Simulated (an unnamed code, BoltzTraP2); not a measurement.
# Carriers in CrO3, part 2 of 4

How do electrons and holes move in CrO3? Find the band edges, their curvature and the transport coefficients against doping.

unnamed code; DFT PBEsol, scalar-relativistic, plane waves, PAW.

So far, gap on the ground-state mesh (eV): step 2 (a first look on a coarse mesh) 1.60; step 3 (relaxing cell and atoms, k-mesh 6×6×6) 1.74.

## 4. Relaxation

Band edges move by tens of meV for each per cent of volume, so cell and ions are relaxed before anything is read from the bands.

Input file input.yaml:

```yaml
crystal:
  lattice:
    - [3.0400184816, 0.0, 0.0]
    - [0.0, 4.1804022615, 2.498116318]
    - [0.0, -4.1804022615, 2.498116318]
  atoms:
    - { symbol: Cr, position: [0.0, 0.8580990888, 0.8580990888] }
    - { symbol: O, position: [0.5, 0.0355398485, 0.0355398485] }
    - { symbol: O, position: [0.0, 0.5199147354, 0.8207253273] }
    - { symbol: O, position: [0.0, 0.8207253273, 0.5199147354] }
kpoints:
  mp_grid: { grid: [10, 6, 6] }
hamiltonian:
  xc: pbesol
scf:
  occupations: { method: gaussian, width: 0.02 }
output:
  forces: true
  stress: true
  eigenvalues: true
  write_density: true
  write_potential: true
  elf: true
  volumetric_format: npy
relax:
  adjacent_minimum: "off"
  f_tol: 0.005
  max_steps: 80
  cell: { stress_tol: 0.05 }
```

Command:

```bash
$ dft run input.yaml --threads 2 --pin off --max-ram 5120MiB --backend cpu --events-out ev --progress --plain --runs-dir out
```

Numbers of over 12 decimals in the logs are rounded to 6 here.

The program printed:

```text
[...]
Crystal: 4 atoms, lattice volume = 63.495 Å³
Basis set: ecut = 420 eV, 1235 PW (Γ), exchange–correlation on 48×72×72 points (8 copies of the dense FFT grid, shifted against one another)
Bands: 20, of which v1, the nominal top of the filled ones, is band 16 counted from 1 (15 counted from 0)
Symmetry: 4 space group operations
[...]
k-points: 78 of 360 (time reversal used)
[...]
SCF iter   1: F=—  HF=-5030.393787 eV  |F-HF|=—  |Δ(HF+E_count)|=         —  Δρ=1.15e-2  dr2=5.88e-2  ethr=1.77e-3  ⟨swp⟩=6.1  Hψ=7270  notcnv=0
[...]
SCF iter   8: F=-5030.375648 eV  HF=-5030.375648 eV  |F-HF|=6.10e-9  |Δ(HF+E_count)|=   8.16e-7  Δρ=9.41e-6  dr2=3.95e-8  ethr=3.13e-10  ⟨swp⟩=9.0  Hψ=10621  notcnv=0
SCF 1 converged in 8 iterations: F = -5030.375648 eV  dr2 = 3.95e-8
[...]
relax step   1: F+E_penalty+E_count = -5030.37564811 eV  Δ(F+E_penalty+E_count) = +0.000e0 eV  max|allowed force component| = 6.006e-3 eV/Å  Δτ_max = 0.0000 Å  P = +0.022 GPa  Ω = 63.495 Å³  (8 SCF iters, dr2 threshold 1.00e-7 eV, accepted)
Crystal: 4 atoms, lattice volume = 63.675 Å³
Basis set: ecut = 420 eV, 1239 PW (Γ), exchange–correlation on 48×72×72 points (8 copies of the dense FFT grid, shifted against one another)
[...]
SCF iter   6: F=-5030.375512 eV  HF=-5030.375512 eV  |F-HF|=2.54e-9  |Δ(HF+E_count)|=   3.84e-7  Δρ=6.94e-6  dr2=1.57e-8  ethr=4.60e-10  ⟨swp⟩=6.0  Hψ=9861  notcnv=0
SCF 2 converged in 6 iterations: F = -5030.375512 eV  dr2 = 1.57e-8
relax step   2: F+E_penalty+E_count = -5030.37551182 eV  Δ(F+E_penalty+E_count) = +1.363e-4 eV  max|allowed force component| = 6.082e-3 eV/Å  Δτ_max = 0.0062 Å  P = +0.012 GPa  Ω = 63.675 Å³  energy of the carried Pulay correction = -7.089e-4 eV  (6 SCF iters, dr2 threshold 1.47e-7 eV, accepted)
Crystal: 4 atoms, lattice volume = 63.989 Å³
[...]
SCF iter   7: F=-5030.375135 eV  HF=-5030.375135 eV  |F-HF|=8.78e-9  |Δ(HF+E_count)|=   6.98e-8  Δρ=6.66e-6  dr2=1.15e-8  ethr=2.32e-10  ⟨swp⟩=7.1  Hψ=8833  notcnv=0
SCF 3 converged in 7 iterations: F = -5030.375135 eV  dr2 = 1.15e-8
relax step   3: F+E_penalty+E_count = -5030.37513512 eV  Δ(F+E_penalty+E_count) = +3.767e-4 eV  max|allowed force component| = 2.936e-2 eV/Å  Δτ_max = 0.0200 Å  P = +0.055 GPa  Ω = 63.989 Å³  energy of the carried Pulay correction = -1.938e-3 eV  (7 SCF iters, dr2 threshold 7.42e-8 eV, accepted)
[... from here on, the SCF cycles and remarks between the steps are left out ...]
relax step   4: F+E_penalty+E_count = -5030.37594240 eV  Δ(F+E_penalty+E_count) = -8.073e-4 eV  max|allowed force component| = 1.073e-2 eV/Å  Δτ_max = 0.0028 Å  P = -0.001 GPa  Ω = 63.808 Å³  energy of the carried Pulay correction = -1.231e-3 eV  (6 SCF iters, dr2 threshold 5.39e-8 eV, accepted)
relax step   5: F+E_penalty+E_count = -5030.37675066 eV  Δ(F+E_penalty+E_count) = -8.083e-4 eV  max|allowed force component| = 6.575e-3 eV/Å  Δτ_max = 0.0049 Å  P = -0.010 GPa  Ω = 63.614 Å³  energy of the carried Pulay correction = -4.702e-4 eV  (7 SCF iters, dr2 threshold 7.20e-9 eV, accepted)
relax step   6: F+E_penalty+E_count = -5030.37682443 eV  Δ(F+E_penalty+E_count) = -7.377e-5 eV  max|allowed force component| = 3.672e-3 eV/Å  Δτ_max = 0.0007 Å  P = -0.002 GPa  Ω = 63.596 Å³  energy of the carried Pulay correction = -3.995e-4 eV  (6 SCF iters, dr2 threshold 2.70e-9 eV, accepted)
relax step   7: F+E_penalty+E_count = -5030.37924790 eV  Δ(F+E_penalty+E_count) = -2.423e-3 eV  max|allowed force component| = 3.502e-3 eV/Å  Δτ_max = 0.0000 Å  P = +0.050 GPa  Ω = 63.596 Å³  stress off target by 2.76e-1 GPa  SCF on the basis re-selected at this cell (its energy is not comparable with the rows above)  (7 SCF iters)
relax step   8: F+E_penalty+E_count = -5030.38115906 eV  Δ(F+E_penalty+E_count) = -1.911e-3 eV  max|allowed force component| = 5.815e-3 eV/Å  Δτ_max = 0.0219 Å  P = +0.056 GPa  Ω = 63.515 Å³  energy of the carried Pulay correction = +1.552e-4 eV  (7 SCF iters, dr2 threshold 1.90e-7 eV, accepted)
relax step   9: F+E_penalty+E_count = -5030.35433060 eV  Δ(F+E_penalty+E_count) = +2.683e-2 eV  max|allowed force component| = 6.684e-1 eV/Å  Δτ_max = 0.0528 Å  P = +0.446 GPa  Ω = 64.012 Å³  energy of the carried Pulay correction = -1.898e-3 eV  (8 SCF iters, dr2 threshold 5.58e-8 eV, rejected (line search))
relax step  10: F+E_penalty+E_count = -5030.38084568 eV  Δ(F+E_penalty+E_count) = +3.134e-4 eV  max|allowed force component| = 3.279e-3 eV/Å  Δτ_max = 0.0075 Å  P = +0.015 GPa  Ω = 63.674 Å³  energy of the carried Pulay correction = -5.281e-4 eV  (10 SCF iters, accepted)
relax step  11: F+E_penalty+E_count = -5030.38067350 eV  Δ(F+E_penalty+E_count) = +1.722e-4 eV  max|allowed force component| = 8.565e-3 eV/Å  Δτ_max = 0.0089 Å  P = +0.032 GPa  Ω = 63.730 Å³  energy of the carried Pulay correction = -8.213e-4 eV  (7 SCF iters, dr2 threshold 1.03e-8 eV, accepted)
relax step  12: F+E_penalty+E_count = -5030.38075378 eV  Δ(F+E_penalty+E_count) = -8.028e-5 eV  max|allowed force component| = 4.643e-3 eV/Å  Δτ_max = 0.0008 Å  P = -0.020 GPa  Ω = 63.712 Å³  energy of the carried Pulay correction = -7.442e-4 eV  (6 SCF iters, dr2 threshold 4.59e-9 eV, accepted)
relax step  13: F+E_penalty+E_count = -5030.38368388 eV  Δ(F+E_penalty+E_count) = -2.930e-3 eV  max|allowed force component| = 5.895e-3 eV/Å  Δτ_max = 0.0000 Å  P = +0.046 GPa  Ω = 63.712 Å³  stress off target by 2.86e-1 GPa  SCF on the basis re-selected at this cell (its energy is not comparable with the rows above)  (8 SCF iters)
relax step  14: F+E_penalty+E_count = -5030.38533528 eV  Δ(F+E_penalty+E_count) = -1.651e-3 eV  max|allowed force component| = 4.458e-3 eV/Å  Δτ_max = 0.0237 Å  P = +0.040 GPa  Ω = 63.777 Å³  energy of the carried Pulay correction = -3.833e-4 eV  (7 SCF iters, dr2 threshold 2.04e-7 eV, accepted)
relax step  15: F+E_penalty+E_count = -5030.38505836 eV  Δ(F+E_penalty+E_count) = +2.769e-4 eV  max|allowed force component| = 1.364e-2 eV/Å  Δτ_max = 0.0106 Å  P = +0.003 GPa  Ω = 63.906 Å³  energy of the carried Pulay correction = -9.578e-4 eV  (7 SCF iters, dr2 threshold 3.56e-8 eV, accepted)
relax step  16: F+E_penalty+E_count = -5030.38321505 eV  Δ(F+E_penalty+E_count) = +1.843e-3 eV  max|allowed force component| = 4.107e-1 eV/Å  Δτ_max = 0.0067 Å  P = +0.139 GPa  Ω = 63.902 Å³  energy of the carried Pulay correction = -9.437e-4 eV  (7 SCF iters, dr2 threshold 1.16e-8 eV, rejected (line search))
[...]
relax step  28: F+E_penalty+E_count = -5030.39448195 eV  Δ(F+E_penalty+E_count) = -1.981e-3 eV  max|allowed force component| = 2.015e-3 eV/Å  Δτ_max = 0.0000 Å  P = +0.055 GPa  Ω = 64.248 Å³  stress off target by 2.21e-1 GPa  SCF on the basis re-selected at this cell (its energy is not comparable with the rows above)  (7 SCF iters)
relax step  29: F+E_penalty+E_count = -5030.39499363 eV  Δ(F+E_penalty+E_count) = -5.117e-4 eV  max|allowed force component| = 2.113e-2 eV/Å  Δτ_max = 0.0223 Å  P = +0.132 GPa  Ω = 64.331 Å³  energy of the carried Pulay correction = -4.363e-4 eV  (7 SCF iters, dr2 threshold 1.22e-7 eV, accepted)
relax step  30: F+E_penalty+E_count = -5030.39430308 eV  Δ(F+E_penalty+E_count) = +6.906e-4 eV  max|allowed force component| = 1.079e-1 eV/Å  Δτ_max = 0.0039 Å  P = -0.518 GPa  Ω = 64.378 Å³  energy of the carried Pulay correction = -6.247e-4 eV  (6 SCF iters, dr2 threshold 7.81e-8 eV, rejected (line search))
relax step  31: F+E_penalty+E_count = -5030.39476171 eV  Δ(F+E_penalty+E_count) = +2.319e-4 eV  max|allowed force component| = 7.170e-4 eV/Å  Δτ_max = 0.0004 Å  P = +0.025 GPa  Ω = 64.397 Å³  energy of the carried Pulay correction = -7.003e-4 eV  (9 SCF iters, accepted)
relax step  32: F+E_penalty+E_count = -5030.39623434 eV  Δ(F+E_penalty+E_count) = -1.473e-3 eV  max|allowed force component| = 8.856e-4 eV/Å  Δτ_max = 0.0000 Å  P = +0.046 GPa  Ω = 64.397 Å³  stress off target by 1.83e-1 GPa  SCF on the basis re-selected at this cell (its energy is not comparable with the rows above)  (7 SCF iters)
relax step  33: F+E_penalty+E_count = -5030.39570891 eV  Δ(F+E_penalty+E_count) = +5.254e-4 eV  max|allowed force component| = 9.716e-3 eV/Å  Δτ_max = 0.0158 Å  P = +0.035 GPa  Ω = 64.663 Å³  energy of the carried Pulay correction = -1.148e-3 eV  (7 SCF iters, dr2 threshold 8.39e-8 eV, accepted)
relax step  34: F+E_penalty+E_count = -5030.39545990 eV  Δ(F+E_penalty+E_count) = +2.490e-4 eV  max|allowed force component| = 4.096e-2 eV/Å  Δτ_max = 0.0008 Å  P = -0.005 GPa  Ω = 64.724 Å³  energy of the carried Pulay correction = -1.392e-3 eV  (6 SCF iters, dr2 threshold 7.00e-9 eV, rejected (line search))
relax step  35: F+E_penalty+E_count = -5030.39558387 eV  Δ(F+E_penalty+E_count) = +1.250e-4 eV  max|allowed force component| = 1.067e-3 eV/Å  Δτ_max = 0.0004 Å  P = +0.010 GPa  Ω = 64.696 Å³  energy of the carried Pulay correction = -1.279e-3 eV  (8 SCF iters, accepted)
relax step  36: F+E_penalty+E_count = -5030.39730020 eV  Δ(F+E_penalty+E_count) = -1.716e-3 eV  max|allowed force component| = 1.559e-3 eV/Å  Δτ_max = 0.0000 Å  P = +0.027 GPa  Ω = 64.696 Å³  stress off target by 1.38e-1 GPa  SCF on the basis re-selected at this cell (its energy is not comparable with the rows above)  (8 SCF iters)
relax step  37: F+E_penalty+E_count = -5030.39656026 eV  Δ(F+E_penalty+E_count) = +7.399e-4 eV  max|allowed force component| = 3.051e-3 eV/Å  Δτ_max = 0.0080 Å  P = +0.005 GPa  Ω = 64.954 Å³  energy of the carried Pulay correction = -1.086e-3 eV  (6 SCF iters, dr2 threshold 4.78e-8 eV, accepted)
relax step  38: F+E_penalty+E_count = -5030.39614857 eV  Δ(F+E_penalty+E_count) = +4.117e-4 eV  max|allowed force component| = 9.366e-4 eV/Å  Δτ_max = 0.0032 Å  P = +0.003 GPa  Ω = 65.057 Å³  energy of the carried Pulay correction = -1.528e-3 eV  (8 SCF iters, accepted)
relax step  39: F+E_penalty+E_count = -5030.39796731 eV  Δ(F+E_penalty+E_count) = -1.819e-3 eV  max|allowed force component| = 1.061e-3 eV/Å  Δτ_max = 0.0000 Å  P = +0.016 GPa  Ω = 65.057 Å³  stress off target by 9.96e-2 GPa  SCF on the basis re-selected at this cell (its energy is not comparable with the rows above)  (8 SCF iters)
relax step  40: F+E_penalty+E_count = -5030.39738588 eV  Δ(F+E_penalty+E_count) = +5.814e-4 eV  max|allowed force component| = 9.843e-3 eV/Å  Δτ_max = 0.0083 Å  P = +0.019 GPa  Ω = 65.241 Å³  energy of the carried Pulay correction = -7.850e-4 eV  (7 SCF iters, dr2 threshold 2.48e-8 eV, accepted)
relax step  41: F+E_penalty+E_count = -5030.39728632 eV  Δ(F+E_penalty+E_count) = +9.956e-5 eV  max|allowed force component| = 1.036e-3 eV/Å  Δτ_max = 0.0004 Å  P = +0.001 GPa  Ω = 65.266 Å³  energy of the carried Pulay correction = -8.862e-4 eV  (6 SCF iters, dr2 threshold 6.06e-9 eV, accepted)
relax step  42: F+E_penalty+E_count = -5030.39828067 eV  Δ(F+E_penalty+E_count) = -9.944e-4 eV  max|allowed force component| = 7.110e-4 eV/Å  Δτ_max = 0.0000 Å  P = +0.009 GPa  Ω = 65.266 Å³  stress off target by 6.91e-2 GPa  SCF on the basis re-selected at this cell (its energy is not comparable with the rows above)  (7 SCF iters)
relax step  43: F+E_penalty+E_count = -5030.39793264 eV  Δ(F+E_penalty+E_count) = +3.480e-4 eV  max|allowed force component| = 3.898e-3 eV/Å  Δτ_max = 0.0069 Å  P = +0.014 GPa  Ω = 65.373 Å³  energy of the carried Pulay correction = -4.641e-4 eV  (7 SCF iters, dr2 threshold 1.19e-8 eV, accepted)
relax step  44: F+E_penalty+E_count = -5030.39846419 eV  Δ(F+E_penalty+E_count) = -5.316e-4 eV  max|allowed force component| = 3.670e-3 eV/Å  Δτ_max = 0.0000 Å  P = +0.018 GPa  Ω = 65.373 Å³  stress off target by 5.98e-2 GPa  SCF on the basis re-selected at this cell (its energy is not comparable with the rows above)  (7 SCF iters)
relax step  45: F+E_penalty+E_count = -5030.39815039 eV  Δ(F+E_penalty+E_count) = +3.138e-4 eV  max|allowed force component| = 2.391e-3 eV/Å  Δτ_max = 0.0050 Å  P = +0.010 GPa  Ω = 65.461 Å³  energy of the carried Pulay correction = -3.760e-4 eV  (7 SCF iters, dr2 threshold 8.93e-9 eV, accepted)
[...]
SCF iter   7: F=-5030.398682 eV  HF=-5030.398682 eV  |F-HF|=4.64e-11  |Δ(HF+E_count)|=   3.82e-9  Δρ=1.33e-7  dr2=8.15e-12  ethr=1.00e-12  ⟨swp⟩=5.3  Hψ=6580  notcnv=0
SCF 46 converged in 7 iterations: F = -5030.398682 eV  dr2 = 8.15e-12
relax step  46: F+E_penalty+E_count = -5030.39868173 eV  Δ(F+E_penalty+E_count) = -5.313e-4 eV  max|allowed force component| = 2.425e-3 eV/Å  Δτ_max = 0.0000 Å  P = +0.013 GPa  Ω = 65.461 Å³  stress off target by 4.41e-2 GPa  SCF on the basis re-selected at this cell (its energy is not comparable with the rows above)  (7 SCF iters)
[...]
SCF converged after 7 iterations
Free energy (F): -5030.398682 eV
[...]
Internal energy: -5030.398682 eV  (E = F + TS)
E sigma→0 (E₀):  -5030.398682 eV
Fermi energy:    1.678142 eV
[...]
--- Forces (eV/Å), atoms counted from 1 ---
  atom   1  Cr     0.00000000     0.00000000     0.00139425
  atom   2  O      0.00000000     0.00000000     0.00069714
  atom   3  O      0.00000000    -0.00242521    -0.00104494
  atom   4  O      0.00000000     0.00242521    -0.00104494
  max |Σ_I F_I| component: 1.50e-6 eV/Å
--- Stress (GPa, compression-positive) ---
        0.003784       0.000000       0.000000
        0.000000      -0.007995       0.000000
        0.000000       0.000000       0.044095
  P = ⅓ Tr σ = 0.0133 GPa (0.133 kbar)
--- Band table (eV; the first three rows and the last of 78) ---
  k-point 0: bands = [... 12 lower, -1.3651, -1.3411, -0.1490, 0.2812, 3.5559, 3.9962, 5.7909, 5.8242]
  k-point 1: bands = [... 12 lower, -1.3568, -1.0339, -0.1202, 0.3470, 3.5694, 3.9579, 5.7674, 5.8098]
  k-point 2: bands = [... 12 lower, -1.3856, -0.6581, -0.0651, 0.4796, 3.5971, 3.8795, 5.7733, 5.7801]
  k-point 77: bands = [... 12 lower, -1.6693, -0.4578, 0.5284, 0.7729, 2.9095, 3.2561, 3.9317, 5.6710]
--- Relaxed structure (35 steps of the walk, 29 accepted, 11 SCFs on fresh bases) ---
[...]
cell:  # Å, volume = 65.4608 Å³
    - [3.056378, 0.0, 0.0]
    - [0.0, 3.604409, 2.971050]
    - [0.0, -3.604409, 2.971050]
  atoms:
    - { symbol: Cr, position: [0, 0.850967, 0.850967] }
    - { symbol: O, position: [0.5, -0.00278813, -0.00278813] }
    - { symbol: O, position: [0, 0.518342, 0.867758] }
    - { symbol: O, position: [0, 0.867758, 0.518342] }
```

Elapsed: 2.1 min, on 2 threads of Intel Xeon 6975P-C (Granite Rapids), shared host; peak memory 0.48 GiB.

Relaxation path (22 of 46):

```tsv
step	energy less that of the first step (eV)	largest force component (eV/Å)	pressure (GPa)	volume (Å³)
1	0.0000	0.0060	0.02	63.49
3	0.0005	0.0294	0.06	63.99
5	-0.0011	0.0066	-0.01	63.61
7*	-0.0036	0.0035	0.05	63.60
10	-0.0052	0.0033	0.01	63.67
12	-0.0051	0.0046	-0.02	63.71
14	-0.0097	0.0045	0.04	63.78
16	-0.0076	0.4107	0.14	63.90
18*	-0.0125	0.0014	0.05	63.93
20	-0.0125	0.2057	0.57	64.14
22	-0.0137	0.0025	0.01	64.08
25	-0.0065	1.0336	-1.74	64.01
27	-0.0169	0.0011	0.01	64.25
29	-0.0193	0.0211	0.13	64.33
31	-0.0191	0.0007	0.03	64.40
33	-0.0201	0.0097	0.04	64.66
35	-0.0199	0.0011	0.01	64.70
37	-0.0209	0.0031	0.01	64.95
40	-0.0217	0.0098	0.02	65.24
42*	-0.0226	0.0007	0.01	65.27
44*	-0.0228	0.0037	0.02	65.37
46*	-0.0230	0.0024	0.01	65.46
```

Relaxation steps marked * repeat the geometry before them on a plane-wave basis chosen anew for their cell, so energy and pressure can jump there. Other such steps can lie between the rows shown. Relaxation steps 9, 16, 20, 25, 30, 34 were tried and not accepted.

The run keeps the 4 symmetry operations that it works with, so distortions that break them were not tested.

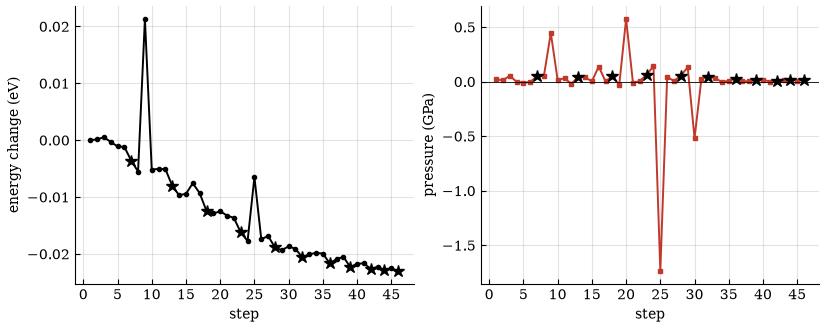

Energy and pressure along the relaxation. Stars mark steps on a basis chosen anew.

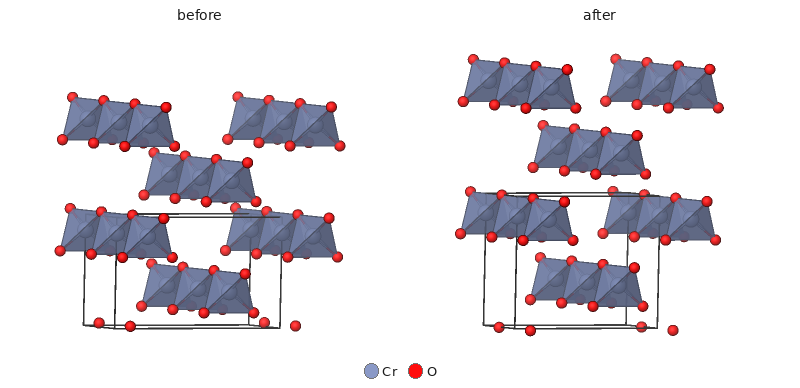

Before and after, at one scale. Bonds to atoms that aren't drawn are left out.

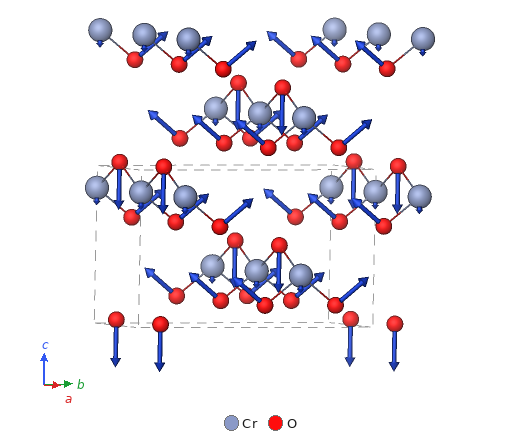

Displacements in the relaxation, exaggerated, measured against the changing cell; the longest in the cell stands for 0.23 Å. Bonds to atoms that aren't drawn are left out. 2×1×2 conventional cells are drawn. Some periodic images of atoms are drawn too.

```tsv
cell as run	before	after	change
a (Å)	3.040	3.056	+0.5 %
b (Å)	4.870	4.671	-4.1 %
c (Å)	4.870	4.671	-4.1 %
α (°)	118.28	101.00	-14.6 %
volume (Å³/atom)	15.87	16.37	+3.1 %
```

The atoms that moved most (Å, as changes of fractional coordinates times the final cell):

```tsv
atom	dx	dy	dz	length
O2	0.000	0.000	-0.228	0.228
O4	0.000	0.175	0.135	0.221
O3	0.000	-0.175	0.135	0.221
Cr1	0.000	0.000	-0.042	0.042
```

The relaxed structure:

```xyz
4
Lattice="3.0564 0.0000 0.0000 0.0000 3.6044 2.9711 0.0000 -3.6044 2.9711" Properties=species:S:1:pos:R:3 pbc="T T T"
Cr    0.0000    0.0000    5.0565
O     1.5282    0.0000   -0.0166
O     0.0000   -1.2594    4.1182
O     0.0000    1.2594    4.1182
```

Numbers from this step:

| Quantity | Value |
| --- | --- |
| free energy | -5030.3987 eV |
| pressure | 0.01329 GPa |
| energy per atom | -1257.5997 eV |
| volume per atom | 16.37 Å³ |
| VBM k | 0.2, -0.5, -0.5 |
| gap on the ground-state mesh | 1.618 eV |
| direct gap on the ground-state mesh | 2.137 eV |

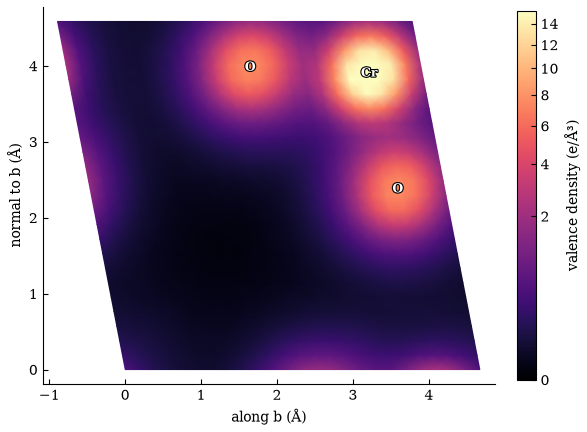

Valence density in the bc plane of the cell as run, not the conventional one, at fractional x = 0.000, with atoms of Cr and O within 0.2 Å of it. It is the smooth field of the valence electrons, not physical close to the nuclei. The colour scale is stretched toward low values.

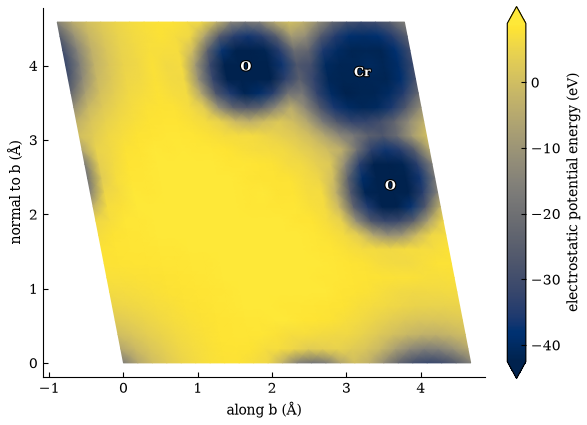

Electrostatic potential energy in the bc plane of the cell as run, not the conventional one, at fractional x = 0.000, with atoms of Cr and O within 0.2 Å of it. With pseudopotentials it is smooth inside the atoms' cores, unlike the true potential.

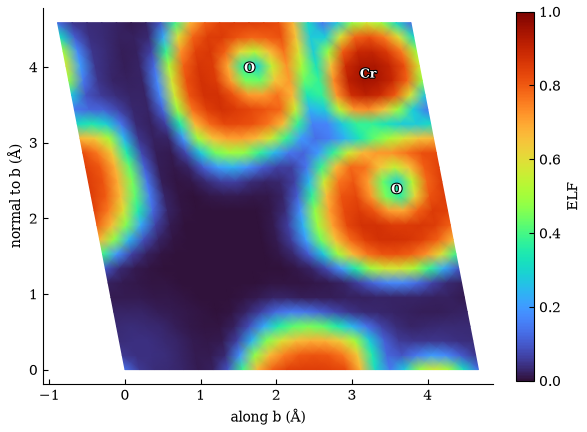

ELF in the bc plane of the cell as run, not the conventional one, at fractional x = 0.000, with atoms of Cr and O within 0.2 Å of it. It is the smooth field of the valence electrons, not physical close to the nuclei.

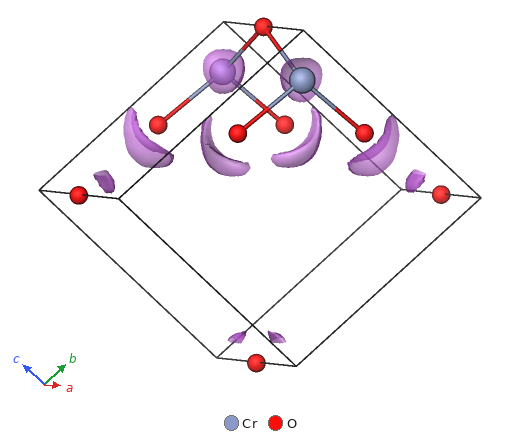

Surface of ELF = 0.85. Drawn on the cell as run, not the conventional one. Bonds to atoms that aren't drawn are left out.

(Part 2 of 4 ends here.)

[Launcher and loader lines and one remark on files are left out of these logs.]

[Logs are printed without paths, hosts, clocks, repeated set-up lines and the standing remarks that a program may print on its own settings, such as how far it seeks lower states.]

[Hosts, paths, dates, database ids (printed as entryN), source tags and the programs' standing remarks are cut or masked in the printed files.]
